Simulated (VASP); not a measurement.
# How the atoms of ZnO vibrate

ZnO (space group P6₃mc, No. 186), a = 3.195 Å and c = 5.165 Å. Drawn are two of the zone-centre modes. The arrows give direction and relative size of each atom's displacement. Modes computed with LDA in VASP (14 × 14 × 8 k-points), at the computed lattice constants.

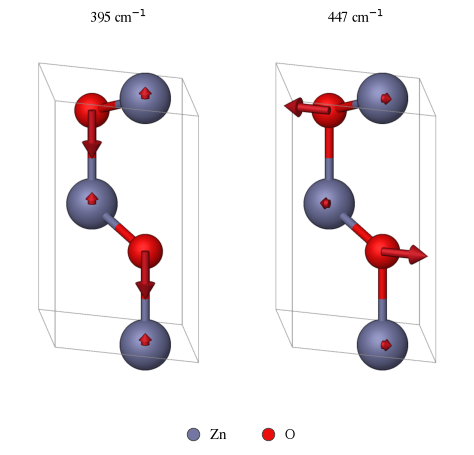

The mode at 395 cm⁻¹: O has 81 % of the kinetic energy. It absorbs infrared light. The mode at 447 cm⁻¹ is twofold, so the motion can also point elsewhere; in it O has 85 % of the kinetic energy. It absorbs no infrared light. The electric field that a polar vibration sets up near the zone centre splits off a longitudinal mode at a higher frequency, which isn't drawn here.

The run (VASP, DFPT phonons and dielectric response, LDA, ZnO, 4 atoms, k-mesh 14×14×8, cutoff 560 eV) took 8.5 min on 8 MPI ranks of Intel Xeon Platinum 8488C (Sapphire Rapids), shared host.
